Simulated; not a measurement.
# Heat capacity of KI from its phonons

KI (space group Fm3̄m, No. 225), a = 7.183 Å. The phonons behind the curve were computed with PBE by linear response on a 4 × 4 × 4 mesh of wavevectors (a plane-wave cutoff of 420 eV and 8 × 8 × 8 k-points), at the computed lattice constants.

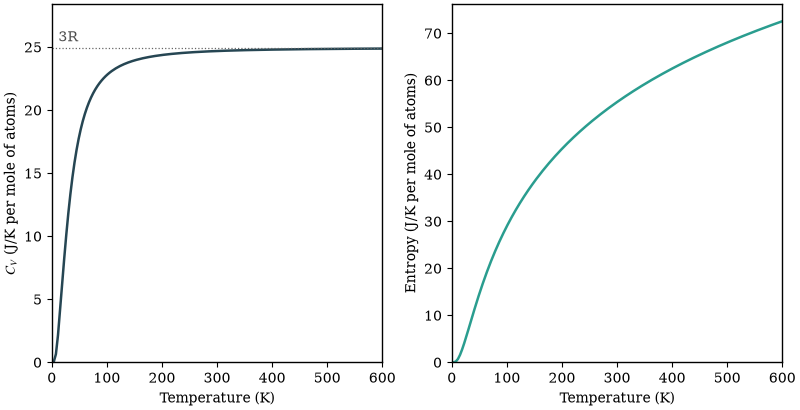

At 300 K the heat capacity is 24.7 J/K per mole of atoms, 99 % of the classical 3R = 24.9. It passes half of the classical value at 32 K. The highest phonon frequency is 127 cm⁻¹, which corresponds to 183 K: far below that temperature the stiffest modes are hardly excited. The vibrational entropy at 300 K is 55.3 J/K per mole of atoms. The calculation is harmonic and at constant volume, so a measured heat capacity at constant pressure lies somewhat higher at high temperature.

Measured cost: 10 min on 4 threads of Intel Xeon at 2.50GHz (Skylake/Cascade Lake), shared host (DFPT phonons, PBE, KI, 2 atoms, k-mesh 8×8×8, cutoff 420 eV, q-mesh 4×4×4).
